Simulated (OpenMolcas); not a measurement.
# A workflow on Si2H6 (disilane), part 3 of 3

OpenMolcas 26.06.

## Step 6: The energy along one coordinate at MC-PDFT[tPBE](2,2)/ANO-RCC-VDZP (DKH2) (run 5)

Input file step5.inp:

```
>>> COPY $CurrDir/step2.RasOrb $Project.RasOrb
>>> ForEach K in (1, 2, 3, 4, 5, 6, 7, 8, 9)

&GATEWAY
  Coord = $CurrDir/point$K.xyz
  Basis = ANO-RCC-VDZP
  Group = NoSym

&SEWARD

&RASSCF
  FileOrb = $Project.RasOrb
  Spin = 1
  Nactel = 2 0 0
  Inactive = 16
  Ras2 = 2
  OrbListing = Nothing

&MCPDFT
  KSDFT = T:PBE
>>> EndDo
```

Command:

```sh
$ export MOLCAS_MEM=1860
$ pymolcas step5.inp > step5.log
```

Log:

```text
--- Start Module: gateway ---

                                              &GATEWAY

                       available to each process: 1.9 GB of memory, 1 thread

++    Symmetry information:
      ---------------------

                    Character Table for C1

                             E
                    a        1  x, y, xy, Rz, z, xz, Ry, yz, Rx, I
--

++    Basis set information:
      ----------------------

      Basis set label: SI.ANO-RCC...4S3P1D.

      Electronic valence basis set:
      ------------------
      Associated Effective Charge  14.000000 au
      Associated Actual Charge     14.000000 au
      Nuclear Model: Point charge

      Shell  nPrim  nBasis  Cartesian Spherical Contaminant
         s      17       4        X
         p      12       3        X
         d       5       1                 X

      Basis set label: H.ANO-RCC...2S1P.

      Electronic valence basis set:
      ------------------
      Associated Effective Charge   1.000000 au
      Associated Actual Charge      1.000000 au
      Nuclear Model: Point charge

      Shell  nPrim  nBasis  Cartesian Spherical Contaminant
         s       8       2        X
         p       4       1        X
--

++    Molecular structure info:
      -------------------------

                    ************************************************
                    **** Cartesian Coordinates / bohr, angstrom ****
                    ************************************************

     Center  Label                x              y              z                     x              y              z
        1      SI1             -0.510627       0.738692      -1.522416             -0.270212       0.390899      -0.805628
        2      SI2              0.686915      -0.953178       1.872719              0.363500      -0.504400       0.991000
        3      H3               1.708668       1.604187      -3.015300              0.904188       0.848899      -1.595628
[... 4 lines of this table left out ...]
        8      H8              -1.532568      -1.812625       3.368626             -0.811000      -0.959200       1.782600

                    ***************************************
                    *    InterNuclear Distances / bohr    *
                    ***************************************

               1 SI1           2 SI2           3 H3            4 H4            5 H5            6 H6
    1 SI1      0.000000
    2 SI2      3.977873        0.000000
    3 H3       2.811236        5.610420        0.000000
    4 H4       2.811162        5.610422        4.567382        0.000000
    5 H5       2.811165        5.610354        4.567432        4.567419        0.000000
    6 H6       5.610318        2.811086        6.483958        7.933084        6.488770        0.000000
    7 H7       5.610485        2.811258        6.488965        6.484101        7.933216        4.567369
    8 H8       5.610337        2.811138        7.933141        6.488836        6.483981        4.567384

               7 H7            8 H8
    7 H7       0.000000
    8 H8       4.567347        0.000000

                    *******************************************
                    *    InterNuclear Distances / angstrom    *
                    *******************************************

               1 SI1           2 SI2           3 H3            4 H4            5 H5            6 H6
    1 SI1      0.000000
    2 SI2      2.105000        0.000000
    3 H3       1.487642        2.968907        0.000000
    4 H4       1.487603        2.968908        2.416955        0.000000
    5 H5       1.487604        2.968872        2.416981        2.416974        0.000000
    6 H6       2.968852        1.487563        3.431163        4.198007        3.433709        0.000000
    7 H7       2.968941        1.487654        3.433812        3.431238        4.198077        2.416947
    8 H8       2.968862        1.487590        4.198037        3.433744        3.431175        2.416956

               7 H7            8 H8
    7 H7       0.000000
    8 H8       2.416936        0.000000

                    **************************************
                    *    Valence Bond Angles / degree    *
                    **************************************
                          Atom centers                 Phi
                      3 H3       1 SI1      4 H4       108.65
                      3 H3       1 SI1      5 H5       108.65
                      4 H4       1 SI1      5 H5       108.66
                      6 H6       2 SI2      7 H7       108.65
                      6 H6       2 SI2      8 H8       108.66
                      7 H7       2 SI2      8 H8       108.65
--

            Nuclear Potential Energy             96.74237137 au

--- Stop Module: gateway /rc=_RC_ALL_IS_WELL_ ---

--- Start Module: seward ---

                                              &SEWARD

                       available to each process: 1.9 GB of memory, 1 thread

               SEWARD will generate:
                  Multipole Moment integrals up to order  2
                  Kinetic Energy integrals
                  Nuclear Attraction integrals (point charge)
[... 126 lines left out ...]
      Convergence after  9 iterations
[... 12 lines left out ...]
      conf/sym  11     Coeff  Weight
[... 14 lines left out ...]
      RASSCF energy for state  1                   -582.56202104
[... 42 lines left out ...]
      Dipole Moment (debye):
[... 112 lines left out ...]
      Wave function energy weight                0.00
[... 239 lines left out ...]
      Nuclear repulsion energy =   90.78409845
[... 89 lines left out ...]
      printout of CI-coefficients larger than  0.05 for root  1
[... 9 lines left out ...]
      *                                                    Final results                                                     *
[... 19 lines left out ...]
::    RASSCF root number  1 Total energy:   -582.58359946
[... 86 lines left out ...]
      Spin density orbitals for root   1 are written to the SPDORB.1 file
[... 117 lines left out ...]
      Total MCPDFT energy for state   1                                  -583.46953822
[... 256 lines left out ...]
      Convergence after  9 iterations
[... 12 lines left out ...]
      conf/sym  11     Coeff  Weight
[... 14 lines left out ...]
      RASSCF energy for state  1                   -582.57972131
[... 42 lines left out ...]
      Dipole Moment (debye):
[... 112 lines left out ...]
      Wave function energy weight                0.00
[... 239 lines left out ...]
      Nuclear repulsion energy =   79.74185504
[... 89 lines left out ...]
      printout of CI-coefficients larger than  0.05 for root  1
[... 9 lines left out ...]
      *                                                    Final results                                                     *
[... 19 lines left out ...]
::    RASSCF root number  1 Total energy:   -582.55657105
[... 86 lines left out ...]
      Spin density orbitals for root   1 are written to the SPDORB.1 file
[... 117 lines left out ...]
      Total MCPDFT energy for state   1                                  -583.43528877
[... 256 lines left out ...]
      Convergence after 10 iterations
[... 12 lines left out ...]
      conf/sym  11     Coeff  Weight
[... 14 lines left out ...]
      RASSCF energy for state  1                   -582.52293718
[... 42 lines left out ...]
      Dipole Moment (debye):
[... 110 lines left out ...]
      Wave function energy weight                0.00
[... 239 lines left out ...]
      Nuclear repulsion energy =   67.62806814
[... 89 lines left out ...]
      printout of CI-coefficients larger than  0.05 for root  1
[... 9 lines left out ...]
      *                                                    Final results                                                     *
[... 19 lines left out ...]
::    RASSCF root number  1 Total energy:   -582.49578961
[... 84 lines left out ...]
      Spin density orbitals for root   1 are written to the SPDORB.1 file
[... 117 lines left out ...]
      Total MCPDFT energy for state   1                                  -583.36311568
[... 256 lines left out ...]
      Convergence after  9 iterations
[... 12 lines left out ...]
      conf/sym  11     Coeff  Weight
[... 14 lines left out ...]
      RASSCF energy for state  1                   -582.48377847
[... 42 lines left out ...]
      Dipole Moment (debye):
[... 110 lines left out ...]
      Wave function energy weight                0.00
[... 239 lines left out ...]
      Nuclear repulsion energy =   57.43729999
[... 89 lines left out ...]
      printout of CI-coefficients larger than  0.05 for root  1
[... 9 lines left out ...]
      *                                                    Final results                                                     *
[... 19 lines left out ...]
::    RASSCF root number  1 Total energy:   -582.48085898
[... 84 lines left out ...]
      Spin density orbitals for root   1 are written to the SPDORB.1 file
[... 117 lines left out ...]
      Total MCPDFT energy for state   1                                  -583.34309181
[... 256 lines left out ...]
      Convergence after  5 iterations
[... 12 lines left out ...]
      conf/sym  11     Coeff  Weight
[... 14 lines left out ...]
      RASSCF energy for state  1                   -582.48055063
[... 42 lines left out ...]
      Dipole Moment (debye):
[... 20 lines left out ...]
      LoProp Charges per center

                   SI1      SI2      H3       H4       H5       H6       H7       H8
      Nuclear     14.0000  14.0000   1.0000   1.0000   1.0000   1.0000   1.0000   1.0000
      Electronic -13.6678 -13.6678  -1.1107  -1.1107  -1.1107  -1.1107  -1.1107  -1.1107

      Total        0.3322   0.3322  -0.1107  -0.1107  -0.1107  -0.1107  -0.1107  -0.1107
--

      Natural Bond Order analysis for root number:  1

++    Natural Bond Order analysis
      ---------------------------
      Based on LoProp computed density
      -------------------------------------------------------------------------------------
      Atom A       Atom B       Bond Order
      -------------------------------------------------------------------------------------
      NBO located      1.003 non-bonded electrons on atom SI1
      NBO located      0.999 non-bonded electrons on atom SI1
      NBO located      1.000 non-bonded electrons on atom SI1
      NBO located      1.000 non-bonded electrons on atom SI1
      NBO located      1.000 non-bonded electrons on atom SI1
      NBO located      1.003 non-bonded electrons on atom SI2
      NBO located      0.999 non-bonded electrons on atom SI2
      NBO located      1.000 non-bonded electrons on atom SI2
      NBO located      1.000 non-bonded electrons on atom SI2
      NBO located      1.000 non-bonded electrons on atom SI2
      The remaining    9.405 electrons are to be considered as diffuse
--

--

      Average orbitals are written to the RASORB file
      Natural orbitals for root   1 are written to the RASORB.1 file
      Spin density orbitals for root   1 are written to the SPDORB.1 file

--- Stop Module: rasscf /rc=_RC_ALL_IS_WELL_ ---
--- Module rasscf spent 1 second ---

--- Start Module: mcpdft ---

                                              &MCPDFT

                       available to each process: 1.9 GB of memory, 1 thread

 ###############################################################################
 ###    WARNING: Deprecation warning: KSDF should be replaced                ###
 ###    with FUNC keyword                                                    ###
 ###############################################################################

++    Wave function specifications:
      -----------------------------

      Number of closed shell electrons          32
      Number of electrons in active shells       2
      Max number of holes in RAS1 space          0
      Max nr of electrons in RAS3 space          0
      Number of inactive orbitals               16
      Number of active orbitals                  2
      Number of secondary orbitals              48
      Spin quantum number                      0.0
      State symmetry                             1
      Number of CSFs                             3
      Number of RASSCF root(s) available         1
--

++    Orbital specifications:
      -----------------------

      Symmetry species                           1
                                                 a
      Frozen orbitals                            0
      Inactive orbitals                         16
      Active orbitals                            2
      RAS1 orbitals                              0
      RAS2 orbitals                              2
      RAS3 orbitals                              0
      Secondary orbitals                        48
      Deleted orbitals                           0
      Number of basis functions                 66
--

++    MCPDFT specifications:
      ----------------------

      Cholesky decomposition                     Off
      Type of calculation                        MC-PDFT
      On-Top Functional                          T:PBE
      Exchange scaling factor                    1.00
      Correlation scaling factor                 1.00
      Wave function energy weight                0.00
--

      Numerical integration parameters
      --------------------------------
      Radial quadrature type:                         MHL
      Size of radial grid:                            75
      Lebedev angular grid:                           29
      Angular grid pruned with the crowding factor:  3.00E+00
                                 and fading factor:  6.00E+00
      Screening threshold for integral computation:   1.00E-11
      Radial quadrature accuracy:                     1.00E-25
      Maximum batch size:                             128
      AO values are stored on disk

++    DFT functional specifications:
      ------------------------------
      Using Libxc version: 6.2.2
      Please cite the following reference:
      S. Lehtola, C. Steigemann, M. J.T. Oliveira, and M. A.L. Marques.,  SoftwareX 7, 1–5 (2018) doi:10.1016/j.softx.2017.11.002

      * Perdew, Burke & Ernzerhof
        - J. P. Perdew, K. Burke, and M. Ernzerhof.,  Phys. Rev. Lett. 77, 3865 (1996) doi:10.1103/PhysRevLett.77.3865
        - J. P. Perdew, K. Burke, and M. Ernzerhof.,  Phys. Rev. Lett. 78, 1396 (1997) doi:10.1103/PhysRevLett.78.1396
      * Perdew, Burke & Ernzerhof
        - J. P. Perdew, K. Burke, and M. Ernzerhof.,  Phys. Rev. Lett. 77, 3865 (1996) doi:10.1103/PhysRevLett.77.3865
        - J. P. Perdew, K. Burke, and M. Ernzerhof.,  Phys. Rev. Lett. 78, 1396 (1997) doi:10.1103/PhysRevLett.78.1396
--
   File JOBOLD not found -- use JOBIPH.
      The MO-coefficients are taken from the file:
      JOBIPH
 Reference MC-SCF energies taken from JOBIPH

++    MC-PDFT RESULTS, STATE 0001
      ---------------------------

      MCSCF reference energy                                             -582.48055063

      Integrated total density:                                                 34.000
      Integrated alpha density before functional transformation:                17.000
      Integrated  beta density before functional transformation:                17.000
      Integrated alpha density  after functional transformation:                17.998
      Integrated  beta density  after functional transformation:                16.002
      Integrated alpha tau     before functional transformation:                 0.000
      Integrated  beta tau     before functional transformation:                 0.000
      Integrated alpha tau      after functional transformation:                 0.000
      Integrated  beta tau      after functional transformation:                 0.000
      NOTE:
      Densities after transformation are intermediate quantities
      and should not be interpreted as real spin densities

      Exchange energy scaling factor                                          1.000000
      Correlation energy scaling factor                                       1.000000

      Integrated alpha exchange energy                                      -21.665435
      Integrated beta  exchange energy                                      -20.989477
      Integrated  correlation   energy                                       -1.160208

      Nuclear Repulsion energy                                             52.35887844
      CASSCF contribution energy                                         -539.52781072
      On-top energy                                                       -43.81512042

      Total MCPDFT energy for state   1                                  -583.34293114
--

::    MCPDFT root number  1 Total energy:   -583.34293114

--- Stop Module: mcpdft /rc=_RC_ALL_IS_WELL_ ---

>>> END FOREACH

.##################.
.# Happy landing! #.
.##################.

    Timing: Wall=49.51 User=41.66 System=7.67
```

Run time: 50 s. Hardware: 1 thread of Intel Xeon 6975P-C (Granite Rapids), shared host; peak memory 0.42 GiB.

The scan, from its lowest point:

| Si2–Si1 (Å) | energy (kJ/mol) |
| --- | --- |
| 2.105 | 40.2 |
| 2.338 | 0.0 |
| 2.572 | 19.7 |
| 2.923 | 89.9 |
| 3.391 | 190.8 |
| 3.975 | 279.4 |
| 4.677 | 322.4 |
| 5.612 | 332.0 |
| 7.015 | 332.4 |

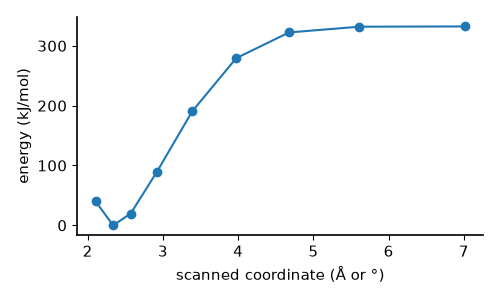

Energy along the scan.

## Step 7: Outcome

This closing draws on all 3 parts.

| quantity | value |
| --- | --- |
| run 1, HF/ANO-RCC-MB: total energy | -582.40263 Eh |
| run 1, HF/ANO-RCC-MB: dipole moment | 0.00 D |
| run 1, HF/ANO-RCC-MB: HOMO energy | -12.05 eV |
| run 1, HF/ANO-RCC-MB: LUMO energy | 4.59 eV |
| run 1, HF/ANO-RCC-MB: HOMO–LUMO gap | 16.64 eV |
| run 2, CASSCF(2,2)/ANO-RCC-VDZP: total energy | -582.58361 Eh |
| run 2, CASSCF(2,2)/ANO-RCC-VDZP: dipole moment (CASSCF density) | 0.00 D |
| run 3, CASPT2(2,2)/ANO-RCC-VDZP: lowest energy of the scan | -582.78574 Eh |
| run 4, SC-NEVPT2(2,2)/ANO-RCC-VDZP: lowest energy of the scan | -582.78240 Eh |
| run 5, MC-PDFT[tPBE](2,2)/ANO-RCC-VDZP: lowest energy of the scan | -583.46954 Eh |

In words: Mulliken charges (run 1, HF/ANO-RCC-MB) run from -0.03 on H4 to +0.10 on Si2.
